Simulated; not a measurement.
# Hf2Si: candidate structures, part 2 of 4

Which of 2 starting structures gives the lowest energy for Hf2Si? Each is relaxed alike.

DFT PBE, scalar-relativistic, plane waves, PAW. Earlier steps stand in the parts before.

### 3 Relaxing cell and atoms (candidate A)

File input.yaml:

```yaml
crystal:
  lattice:
    - [-3.275352224, 3.275352224, 2.582823393]
    - [3.275352224, -3.275352224, 2.582823393]
    - [3.275352224, 3.275352224, -2.582823393]
  atoms:
    - { symbol: Hf, position: [0.84351362, 0.65648638, 0.5] }
    - { symbol: Hf, position: [0.34351362, 0.84351362, 0.18702724] }
    - { symbol: Hf, position: [0.15648638, 0.34351362, 0.5] }
    - { symbol: Hf, position: [0.65648638, 0.15648638, 0.81297276] }
    - { symbol: Si, position: [0.75, 0.75, 0.0] }
    - { symbol: Si, position: [0.25, 0.25, 0.0] }
basis:
  ecutwfc: 420
kpoints:
  mp_grid: { grid: [10, 10, 10] }
hamiltonian:
  xc: pbe
scf:
  occupations: { method: gaussian, width: 0.1 }
output:
  forces: true
  stress: true
  eigenvalues: true
relax:
  adjacent_minimum: "off"
  f_tol: 0.01
  max_steps: 80
  cell: { stress_tol: 0.05 }
```

Started as:

```console
$ dft run input.yaml --threads 1 --pin off --max-ram 2560MiB --backend cpu --events-out ev --progress --plain --runs-dir out
```

The program printed:

```text
Warning: RAYON_NUM_THREADS=1 ignored (pool sized by the plan → 1); use --threads N
Engine: dft, aarch64-unknown-linux-gnu
Pseudopotentials: kind: paw
Pseudopotential: Hf, paw, valence charge 26, recommended cutoff 420 eV (normal), Hf.paw
Pseudopotential: Si, paw, valence charge 4, recommended cutoff 420 eV (normal), Si.paw
Functional definition: PBE
  parameter kappa = 0.804
  parameter beta = 0.06672455060314922
  exchange = pbe_x(kappa = kappa, mu = beta*pi^2/3)
  correlation = pbe_c(beta = beta)
Crystal: 6 atoms, lattice volume = 110.833 Å³
Basis set: ecut = 420 eV, 2153 PW (Γ), exchange–correlation on 72×72×72 points (8 copies of the dense FFT grid, shifted against one another)
Bands: 68, of which v1, the nominal top of the filled ones, is band 56 counted from 1 (55 counted from 0)
Symmetry: 16 space group operations
Space group: I4/mcm (ITA 140), of the structure as read, at distance tolerance 4.8e-5 Å
k-points: 102 of 1000
Non-local potential: Hf, projectors of the file, l = 0: 3, l = 1: 2, l = 2: 2, l = 3: 3
Non-local potential: Si, projectors of the file, l = 0: 2, l = 1: 2, l = 2: 2
PAW form: soft (Blöchl's): semilocal exchange-correlation on the pseudo side does not see the compensation charge
PAW one-centre angular grid: Hf, 590 points (default); XC on 64 Gauss nodes
PAW one-centre angular grid: Si, 110 points (default); XC on 64 Gauss nodes
Initial density: superposition of atomic densities (neutral atoms: chi_scale 0, normalization atom), corrected by the library's trained network
Initial wavefunctions: pseudopotential atomic-orbital guess
Functional: x = pbe(κ = 0.804, μ = 0.2195149727645171), c = pbe(β = 0.06672455060314922)
SCF iter   1: F=—  HF=-64161.505436 eV  |F-HF|=—  |Δ(HF+E_count)|=         —  Δρ=4.43e-3  dr2=4.12e-2  ethr=1.77e-3  ⟨swp⟩=5.4  Hψ=23344  notcnv=0  defer=49
preconditioner: auto → Kerker (q_TF=auto, 2.733 Å⁻¹)  [metal: Δε(μ)=0.016 eV  Ē_g=16.967 eV  σ=0.100 eV  W_gap=0.09  n_scr=38 (ndim 8)  ℏωp=36.0 eV  f_vac=0.000  D(μ)=2.31/eV (n_scr^D=16)]
SCF iter   2: F=—  HF=-64161.500133 eV  |F-HF|=—  |Δ(HF+E_count)|=   5.30e-3  Δρ=2.69e-3  dr2=1.80e-2  ethr=3.67e-5  ⟨swp⟩=1.9  Hψ=8315  notcnv=0  defer=63
SCF iter   3: F=—  HF=-64161.496144 eV  |F-HF|=—  |Δ(HF+E_count)|=   3.99e-3  Δρ=4.30e-4  dr2=1.72e-4  ethr=1.61e-5  ⟨swp⟩=2.0  Hψ=7601  notcnv=0  defer=63
SCF iter   4: F=—  HF=-64161.496114 eV  |F-HF|=—  |Δ(HF+E_count)|=   3.05e-5  Δρ=2.88e-4  dr2=8.24e-5  ethr=1.54e-7  ⟨swp⟩=2.1  Hψ=12116  notcnv=0  defer=63
SCF iter   5: F=—  HF=-64161.496030 eV  |F-HF|=—  |Δ(HF+E_count)|=   8.40e-5  Δρ=1.25e-4  dr2=1.99e-5  ethr=7.36e-8  ⟨swp⟩=2.0  Hψ=11733  notcnv=0  defer=63
SCF iter   6: F=—  HF=-64161.496029 eV  |F-HF|=—  |Δ(HF+E_count)|=   8.74e-7  Δρ=3.19e-5  dr2=1.43e-6  ethr=1.77e-8  ⟨swp⟩=2.1  Hψ=11644  notcnv=0  defer=63
SCF iter   7: F=-64161.496028 eV  HF=-64161.496028 eV  |F-HF|=9.46e-8  |Δ(HF+E_count)|=   8.63e-7  Δρ=5.84e-6  dr2=5.72e-8  ethr=8.93e-11  ⟨swp⟩=9.5  Hψ=41068  notcnv=0
SCF 1 converged in 7 iterations: F = -64161.496028 eV  dr2 = 5.72e-8
relax step   1: F+E_penalty+E_count = -64161.49602796 eV  Δ(F+E_penalty+E_count) = +0.000e0 eV  max|allowed force component| = 3.987e-2 eV/Å  Δτ_max = 0.0000 Å  P = +2.210 GPa  Ω = 110.833 Å³  (7 SCF iters, dr2 threshold 1.00e-7 eV, accepted)
Crystal: 6 atoms, lattice volume = 115.953 Å³
Basis set: ecut = 420 eV, 2241 PW (Γ), exchange–correlation on 72×72×72 points (8 copies of the dense FFT grid, shifted against one another)
Initial density: handed on by an earlier stage of this run
Initial wavefunctions: those handed on with the density
iter 1 solved again at ethr=1.17e-5 eV; its pass at ethr=3.10e-3 eV (dr2=1.31e-2 eV) is discarded
SCF iter   1: F=—  HF=-64161.444525 eV  |F-HF|=—  |Δ(HF+E_count)|=         —  Δρ=3.07e-3  dr2=1.33e-2  ethr=1.17e-5  ⟨swp⟩=2.4  Hψ=35312  notcnv=0
preconditioner: auto → Kerker (q_TF=auto, 2.713 Å⁻¹)  [metal: Δε(μ)=0.003 eV  Ē_g=16.968 eV  σ=0.100 eV  W_gap=0.02  n_scr=38 (ndim 8)  ℏωp=35.2 eV  f_vac=0.000  D(μ)=2.84/eV (n_scr^D=16)]
SCF iter   2: F=—  HF=-64161.442350 eV  |F-HF|=—  |Δ(HF+E_count)|=   2.18e-3  Δρ=1.80e-3  dr2=6.50e-3  ethr=1.17e-5  ⟨swp⟩=1.1  Hψ=7327  notcnv=0
SCF iter   3: F=—  HF=-64161.441290 eV  |F-HF|=—  |Δ(HF+E_count)|=   1.06e-3  Δρ=3.96e-4  dr2=3.28e-4  ethr=5.80e-6  ⟨swp⟩=2.0  Hψ=11010  notcnv=0
SCF iter   4: F=—  HF=-64161.440891 eV  |F-HF|=—  |Δ(HF+E_count)|=   3.99e-4  Δρ=3.76e-4  dr2=6.91e-5  ethr=2.93e-7  ⟨swp⟩=2.0  Hψ=12666  notcnv=0
SCF iter   5: F=—  HF=-64161.440877 eV  |F-HF|=—  |Δ(HF+E_count)|=   1.44e-5  Δρ=6.91e-5  dr2=4.76e-6  ethr=6.17e-8  ⟨swp⟩=2.0  Hψ=12644  notcnv=0
SCF iter   6: F=—  HF=-64161.440877 eV  |F-HF|=—  |Δ(HF+E_count)|=   1.13e-7  Δρ=2.97e-5  dr2=9.52e-7  ethr=4.25e-9  ⟨swp⟩=2.0  Hψ=10925  notcnv=0
SCF iter   7: F=-64161.440876 eV  HF=-64161.440876 eV  |F-HF|=5.15e-8  |Δ(HF+E_count)|=   2.56e-7  Δρ=6.57e-6  dr2=5.98e-8  ethr=5.36e-10  ⟨swp⟩=5.8  Hψ=29131  notcnv=0
SCF 2 converged in 7 iterations: F = -64161.440876 eV  dr2 = 5.98e-8
relax step   2: F+E_penalty+E_count = -64161.44087633 eV  Δ(F+E_penalty+E_count) = +5.515e-2 eV  max|allowed force component| = 2.752e-1 eV/Å  Δτ_max = 0.0315 Å  P = -3.832 GPa  Ω = 115.953 Å³  energy of the carried Pulay correction = -1.290e-3 eV  (7 SCF iters, dr2 threshold 6.00e-7 eV, rejected (line search))
Crystal: 6 atoms, lattice volume = 112.620 Å³
Basis set: ecut = 420 eV, 2161 PW (Γ), exchange–correlation on 72×72×72 points (8 copies of the dense FFT grid, shifted against one another)
iter 1 solved again at ethr=8.10e-6 eV; its pass at ethr=3.10e-3 eV (dr2=9.08e-3 eV) is discarded
SCF iter   1: F=—  HF=-64161.510234 eV  |F-HF|=—  |Δ(HF+E_count)|=         —  Δρ=2.54e-3  dr2=9.34e-3  ethr=8.10e-6  ⟨swp⟩=1.8  Hψ=30937  notcnv=0
preconditioner: auto → Kerker (q_TF=auto, 2.726 Å⁻¹)  [metal: Δε(μ)=0.019 eV  Ē_g=16.954 eV  σ=0.100 eV  W_gap=0.11  n_scr=38 (ndim 8)  ℏωp=35.7 eV  f_vac=0.000  D(μ)=2.34/eV (n_scr^D=16)]
SCF iter   2: F=—  HF=-64161.508742 eV  |F-HF|=—  |Δ(HF+E_count)|=   1.49e-3  Δρ=1.47e-3  dr2=4.34e-3  ethr=8.10e-6  ⟨swp⟩=1.0  Hψ=6937  notcnv=0
SCF iter   3: F=—  HF=-64161.507980 eV  |F-HF|=—  |Δ(HF+E_count)|=   7.62e-4  Δρ=3.64e-4  dr2=2.41e-4  ethr=3.87e-6  ⟨swp⟩=2.0  Hψ=11004  notcnv=0
SCF iter   4: F=—  HF=-64161.507646 eV  |F-HF|=—  |Δ(HF+E_count)|=   3.34e-4  Δρ=2.65e-4  dr2=4.23e-5  ethr=2.15e-7  ⟨swp⟩=2.0  Hψ=12646  notcnv=0
SCF iter   5: F=—  HF=-64161.507640 eV  |F-HF|=—  |Δ(HF+E_count)|=   6.19e-6  Δρ=4.50e-5  dr2=1.94e-6  ethr=3.77e-8  ⟨swp⟩=2.0  Hψ=12646  notcnv=0
SCF iter   6: F=—  HF=-64161.507638 eV  |F-HF|=—  |Δ(HF+E_count)|=   1.34e-6  Δρ=1.54e-5  dr2=3.02e-7  ethr=1.73e-9  ⟨swp⟩=2.0  Hψ=12492  notcnv=0
SCF iter   7: F=—  HF=-64161.507638 eV  |F-HF|=—  |Δ(HF+E_count)|=   9.61e-8  Δρ=3.18e-6  dr2=1.16e-8  ethr=2.70e-10  ⟨swp⟩=2.0  Hψ=11480  notcnv=0
SCF iter   8: F=—  HF=-64161.507638 eV  |F-HF|=—  |Δ(HF+E_count)|=   4.83e-9  Δρ=1.03e-6  dr2=9.13e-10  ethr=1.04e-11  ⟨swp⟩=2.0  Hψ=12649  notcnv=0
SCF iter   9: F=-64161.507638 eV  HF=-64161.507638 eV  |F-HF|=0.00e0  |Δ(HF+E_count)|=   1.44e-9  Δρ=2.79e-7  dr2=5.74e-11  ethr=1.00e-12  ⟨swp⟩=4.6  Hψ=35927  notcnv=0
the search or the solves at the SCF's close seem to have found levels that the self-consistency loop had missed (the run counts 1). By its estimate they hold under 1e-12 electrons; where the run keeps them, the occupations were computed again with them
SCF 3 converged in 9 iterations: F = -64161.507638 eV  dr2 = 5.74e-11
relax step   3: F+E_penalty+E_count = -64161.50763808 eV  Δ(F+E_penalty+E_count) = -1.161e-2 eV  max|allowed force component| = 9.470e-3 eV/Å  Δτ_max = 0.0046 Å  P = -0.086 GPa  Ω = 112.620 Å³  energy of the carried Pulay correction = -4.568e-4 eV  (9 SCF iters, accepted)
Crystal: 6 atoms, lattice volume = 112.551 Å³
iter 1 solved again at ethr=8.83e-9 eV; its pass at ethr=3.10e-3 eV (dr2=9.89e-6 eV) is discarded
SCF iter   1: F=—  HF=-64161.507696 eV  |F-HF|=—  |Δ(HF+E_count)|=         —  Δρ=7.55e-5  dr2=9.11e-6  ethr=8.83e-9  ⟨swp⟩=2.0  Hψ=29299  notcnv=0
preconditioner: auto → Kerker (q_TF=auto, 2.726 Å⁻¹)  [metal: Δε(μ)=0.021 eV  Ē_g=16.968 eV  σ=0.100 eV  W_gap=0.12  n_scr=38 (ndim 8)  ℏωp=35.7 eV  f_vac=0.000  D(μ)=2.37/eV (n_scr^D=16)]
SCF iter   2: F=—  HF=-64161.507701 eV  |F-HF|=—  |Δ(HF+E_count)|=   4.91e-6  Δρ=4.42e-5  dr2=4.23e-6  ethr=8.13e-9  ⟨swp⟩=1.0  Hψ=6937  notcnv=0
SCF iter   3: F=—  HF=-64161.507700 eV  |F-HF|=—  |Δ(HF+E_count)|=   9.60e-7  Δρ=8.21e-6  dr2=9.47e-8  ethr=3.77e-9  ⟨swp⟩=2.7  Hψ=11486  notcnv=0
SCF iter   4: F=-64161.507700 eV  HF=-64161.507700 eV  |F-HF|=2.57e-8  |Δ(HF+E_count)|=   1.07e-7  Δρ=6.26e-6  dr2=2.38e-8  ethr=2.48e-11  ⟨swp⟩=5.5  Hψ=29108  notcnv=0
SCF 4 converged in 4 iterations: F = -64161.507700 eV  dr2 = 2.38e-8
relax step   4: F+E_penalty+E_count = -64161.50769953 eV  Δ(F+E_penalty+E_count) = -6.146e-5 eV  max|allowed force component| = 2.954e-5 eV/Å  Δτ_max = 0.0008 Å  P = -0.002 GPa  Ω = 112.551 Å³  energy of the carried Pulay correction = -4.392e-4 eV  (4 SCF iters, dr2 threshold 2.78e-8 eV, accepted)
Initial wavefunctions: pseudopotential atomic-orbital guess (no wavefunctions were taken with the density)
iter 1 solved again at ethr=1.05e-7 eV; its pass at ethr=3.10e-3 eV (dr2=1.18e-4 eV) is discarded
SCF iter   1: F=—  HF=-64161.508127 eV  |F-HF|=—  |Δ(HF+E_count)|=         —  Δρ=1.84e-5  dr2=6.65e-8  ethr=1.05e-7  ⟨swp⟩=3.2  Hψ=43042  notcnv=0
preconditioner: auto → Kerker (q_TF=auto, 2.726 Å⁻¹)  [metal: Δε(μ)=0.022 eV  Ē_g=16.968 eV  σ=0.100 eV  W_gap=0.13  n_scr=38 (ndim 8)  ℏωp=35.7 eV  f_vac=0.000  D(μ)=2.37/eV (n_scr^D=16)]
SCF iter   2: F=—  HF=-64161.508132 eV  |F-HF|=—  |Δ(HF+E_count)|=   5.47e-6  Δρ=1.27e-5  dr2=8.29e-8  ethr=5.94e-11  ⟨swp⟩=3.7  Hψ=18382  notcnv=0
SCF iter   3: F=—  HF=-64161.508132 eV  |F-HF|=—  |Δ(HF+E_count)|=   3.50e-9  Δρ=7.39e-6  dr2=2.30e-8  ethr=5.94e-11  ⟨swp⟩=2.0  Hψ=11986  notcnv=0
SCF iter   4: F=—  HF=-64161.508132 eV  |F-HF|=—  |Δ(HF+E_count)|=   8.52e-9  Δρ=9.84e-7  dr2=7.80e-10  ethr=2.05e-11  ⟨swp⟩=2.8  Hψ=12634  notcnv=0
SCF iter   5: F=—  HF=-64161.508132 eV  |F-HF|=—  |Δ(HF+E_count)|=  1.16e-10  Δρ=2.54e-7  dr2=7.98e-11  ethr=1.00e-12  ⟨swp⟩=2.0  Hψ=12646  notcnv=0
SCF iter   6: F=-64161.508132 eV  HF=-64161.508132 eV  |F-HF|=0.00e0  |Δ(HF+E_count)|=  2.91e-11  Δρ=5.91e-8  dr2=5.69e-12  ethr=1.00e-12  ⟨swp⟩=5.3  Hψ=28603  notcnv=0
SCF 5 converged in 6 iterations: F = -64161.508132 eV  dr2 = 5.69e-12
relax step   5: F+E_penalty+E_count = -64161.50813233 eV  Δ(F+E_penalty+E_count) = -4.328e-4 eV  max|allowed force component| = 4.752e-5 eV/Å  Δτ_max = 0.0000 Å  P = -0.002 GPa  Ω = 112.551 Å³  stress off target by 6.78e-3 GPa  SCF on the basis re-selected at this cell (its energy is not comparable with the rows above)  (6 SCF iters)
basis re-selected at this cell: Δ(F+E_penalty+E_count) = -4.328e-4 eV, ΔP = +0.001 GPa vs the last step (what re-selecting the basis moved, of the pressure what is left beyond the Pulay correction that the steps carried, after the strain that the cell walked since its last selection, with what the two solves' SCF thresholds leave and, on support functions, any second-order correction that the steps lacked; it is no measure of the basis error at this ecutwfc). This SCF's stress stands 6.78e-3 GPa from its target on what of the cell is left free (relax.cell.stress_tol is 5.00e-2 GPa) and its largest allowed force component is 4.75e-5 eV/Å (relax.f_tol is 1.00e-2 eV/Å): within both
SCF converged after 6 iterations
Free energy (F): -64161.508132 eV
Harris-Foulkes:  -64161.508132 eV  (|F-HF|=0.00e0)
Internal energy: -64161.496274 eV  (E = F + TS)
E sigma→0 (E₀):  -64161.502203 eV
Entropy (-TS):   -0.011859 eV (-1.976 meV/atom)
Fermi energy:    18.069773 eV
--- Per-component energies (eV) ---
  E_band       = 98.383300
  E_kinetic    = 1777.725772
  E_local      = -22259.368025  (includes V_loc(G=0)·N_el)
  E_nonlocal   = -4926.417838
  E_hartree    = 10490.035977
  E_xc         = -1313.320702
  E_vxc        = -1162.141818  (∫ρ·V_xc dr)
  E_paw        = -28734.904935  (= ΣΔE_a)
  E_vpaw       = 5688.513215  (= ΣTr[D̂ρ^β])
  E_aug_tail   = 0.000007  (compensation charges beyond the density's cutoff)
  E_ewald      = -19195.246530
  E_smearing   = -0.011859  (= −TS)
  E_closure    = 0.000000  (closes the sum)
  Σ components = -64161.508132   (vs F -64161.508132, Δ=0.00e0)
--- Forces (eV/Å), atoms counted from 1 ---
  atom   1  Hf    -0.00004752     0.00004752     0.00000000
  atom   2  Hf     0.00004752     0.00004752     0.00000000
  atom   3  Hf     0.00004752    -0.00004752     0.00000000
  atom   4  Hf    -0.00004752    -0.00004752     0.00000000
  atom   5  Si     0.00000000     0.00000000     0.00000000
  atom   6  Si    -0.00000000    -0.00000000     0.00000000
  max |Σ_I F_I| component: 2.08e-17 eV/Å
--- Stress (GPa, compression-positive) ---
       -0.005755       0.000000      -0.000000
        0.000000      -0.005755      -0.000000
        0.000000      -0.000000       0.006783
  P = ⅓ Tr σ = -0.0016 GPa (-0.016 kbar)
--- Band table (eV; the first three rows and the last of 102) ---
  k-point 0: bands = ["-43.3759", "-43.3443", "-43.3075", "-43.3075", "-12.2711", "-12.2623", "-12.1561", "-12.1561", "-12.1334", "-12.1334", "-12.0359", "-12.0118", "-11.9992", "-11.7145", "-11.6955", "-11.6955", "6.6268", "6.6576", "6.6615", "6.6622", "6.6628", "6.6699", "6.6699", "6.6722", "6.6728", "6.6728", "6.6775", "6.6775", "6.6825", "6.6826", "6.6855", "6.6907", "6.6922", "6.6929", "6.6929", "6.6948", "6.6971", "6.7007", "6.7007", "6.7085", "6.7239", "6.7239", "6.7273", "6.7273", "7.5148", "12.0398", "14.1024", "14.4484", "14.8490", "14.8490", "16.6636", "16.6636", "16.8069", "16.8069", "17.0658", "17.1621", "20.0815", "20.0968", "20.1212", "20.5754", "20.5754", "20.6524", "20.6524", "21.4654", "22.2482", "23.1317", "23.6558", "23.8398"]
  k-point 1: bands = ["-43.3749", "-43.3441", "-43.3088", "-43.3075", "-12.2684", "-12.2661", "-12.1559", "-12.1514", "-12.1436", "-12.1336", "-12.0323", "-12.0153", "-11.9777", "-11.7177", "-11.7084", "-11.6958", "6.6300", "6.6581", "6.6613", "6.6615", "6.6632", "6.6679", "6.6702", "6.6708", "6.6748", "6.6756", "6.6759", "6.6775", "6.6823", "6.6826", "6.6845", "6.6906", "6.6921", "6.6940", "6.6947", "6.6950", "6.6970", "6.7001", "6.7001", "6.7087", "6.7227", "6.7239", "6.7263", "6.7274", "7.5777", "12.0788", "13.9722", "13.9785", "14.9797", "15.2587", "16.6019", "16.6179", "16.6842", "16.8211", "17.0970", "17.2186", "19.7111", "20.0942", "20.1493", "20.3339", "20.4601", "20.6741", "21.2430", "21.7189", "22.4794", "23.0667", "23.6491", "23.8328"]
  k-point 2: bands = ["-43.3720", "-43.3432", "-43.3125", "-43.3075", "-12.2785", "-12.2502", "-12.1853", "-12.1533", "-12.1340", "-12.1189", "-12.0365", "-12.0126", "-11.9332", "-11.7431", "-11.7275", "-11.6965", "6.6376", "6.6567", "6.6611", "6.6628", "6.6630", "6.6645", "6.6699", "6.6728", "6.6733", "6.6778", "6.6781", "6.6789", "6.6820", "6.6824", "6.6834", "6.6893", "6.6905", "6.6947", "6.6972", "6.6979", "6.6985", "6.6989", "6.6994", "6.7087", "6.7194", "6.7233", "6.7239", "6.7277", "7.7552", "12.1865", "13.3322", "13.7549", "15.2171", "15.5409", "16.4305", "16.6244", "16.7469", "16.8282", "17.0524", "17.1775", "19.4540", "19.9504", "20.0249", "20.1618", "20.2669", "20.9533", "22.0667", "22.1431", "22.8193", "22.9410", "23.4695", "23.7942"]
  k-point 101: bands = ["-43.3412", "-43.3323", "-43.3323", "-43.3295", "-12.3519", "-12.2726", "-12.2311", "-12.0801", "-12.0801", "-12.0343", "-12.0118", "-11.9494", "-11.8303", "-11.8303", "-11.8067", "-11.8067", "6.6479", "6.6607", "6.6636", "6.6636", "6.6657", "6.6657", "6.6664", "6.6714", "6.6769", "6.6815", "6.6838", "6.6838", "6.6874", "6.6874", "6.6921", "6.6933", "6.6939", "6.6939", "6.6978", "6.6983", "6.6983", "6.6999", "6.7024", "6.7061", "6.7061", "6.7067", "6.7121", "6.7176", "8.9755", "12.4813", "13.0523", "13.0523", "13.0930", "15.6468", "16.0643", "16.0643", "17.1930", "17.6289", "18.1014", "18.3904", "18.4408", "18.4408", "19.3964", "19.5004", "19.7927", "19.7927", "22.5614", "22.5679", "23.0144", "23.0144", "23.0682", "23.0682"]
--- Relaxed structure (4 steps of the walk, 3 accepted, 1 SCFs on fresh bases) ---
  F+E_penalty+E_count = -64161.50813233 eV   max|allowed force component| = 4.752e-5 eV/Å   (the final SCF, on the basis selected at the relaxed cell)
  cell:  # Å, volume = 112.5508 Å³
    - [-3.291878757814327, 3.291878757814327, 2.5965750979674214]
    - [3.291878757814327, -3.291878757814327, 2.5965750979674214]
    - [3.291878757814327, 3.291878757814327, -2.5965750979674214]
  atoms:
    - { symbol: Hf, position: [0.8431026419397016, 0.6568973580602984, 0.5] }
    - { symbol: Hf, position: [0.3431026419397017, 0.8431026419397016, 0.18620528387940327] }
    - { symbol: Hf, position: [0.15689735806029834, 0.34310264193970164, 0.5] }
    - { symbol: Hf, position: [0.6568973580602986, 0.15689735806029842, 0.8137947161205968] }
    - { symbol: Si, position: [0.75, 0.75, 3.5860337246158915e-20] }
    - { symbol: Si, position: [0.25, 0.25, 3.586033724615891e-20] }
```

Wall time 4.2 min (1 thread of Arm Neoverse V2, shared host); peak memory 0.78 GiB.

Relaxation path:

```csv
step,energy from step 1 (eV/cell),largest force component (eV/Å),pressure (GPa),volume (Å³)
1,0.0000,0.0399,2.21,110.83
2,0.0552,0.2752,-3.83,115.95
3,-0.0116,0.0095,-0.09,112.62
4,-0.0117,0.0000,0.00,112.55
5,-0.0121,0.0000,0.00,112.55
```

Step 1 is the start. Step 5 repeats the geometry before it on a plane-wave basis chosen anew for that cell, so its energy need not be comparable with the rows above. Step 2 was tried and not accepted.

Lengths and angles in the start's conventional setting:

|  | before | after | change |
| --- | --- | --- | --- |
| a (Å) | 6.551 | 6.584 | +0.5 % |
| b (Å) | 6.551 | 6.584 | +0.5 % |
| c (Å) | 5.166 | 5.193 | +0.5 % |
| volume (Å³/atom) | 18.47 | 18.76 | +1.5 % |
| shortest distance (Å) | 2.583 | 2.597 | +0.5 % |
| space group (0.01 Å) | I4/mcm | I4/mcm | same |

Forces and stress were held to the start's 16 operations: a distortion of lower symmetry was not tested.

### 4 Candidate B: fluorite type (Fm-3m, No. 225)

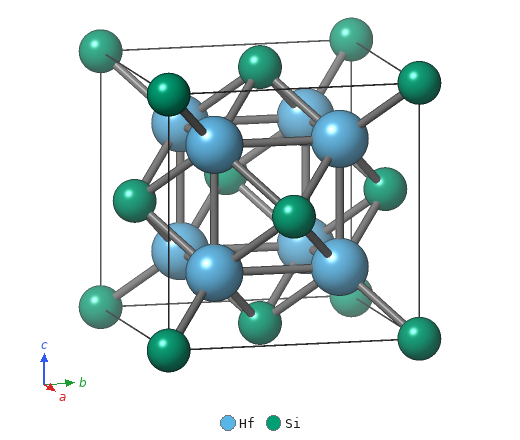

The start of candidate B, seen slightly off an axis (hafnium blue, silicon teal); 1×1×1 cells, with atoms on the faces drawn twice.

```cif
data_structure
_symmetry_space_group_name_H-M 'Fm-3m'
_symmetry_Int_Tables_number 225
_cell_length_a 6.0326
_cell_length_b 6.0326
_cell_length_c 6.0326
_cell_angle_alpha 90.000
_cell_angle_beta 90.000
_cell_angle_gamma 90.000
_cell_volume 219.54
loop_
_atom_site_label
_atom_site_type_symbol
_atom_site_symmetry_multiplicity
_atom_site_Wyckoff_symbol
_atom_site_fract_x
_atom_site_fract_y
_atom_site_fract_z
_atom_site_occupancy
Hf1 Hf 8 c 0.25000 0.75000 0.75000 1
Si1 Si 4 a 0.00000 0.00000 0.00000 1
```

(Part 2 of 4 ends here.)
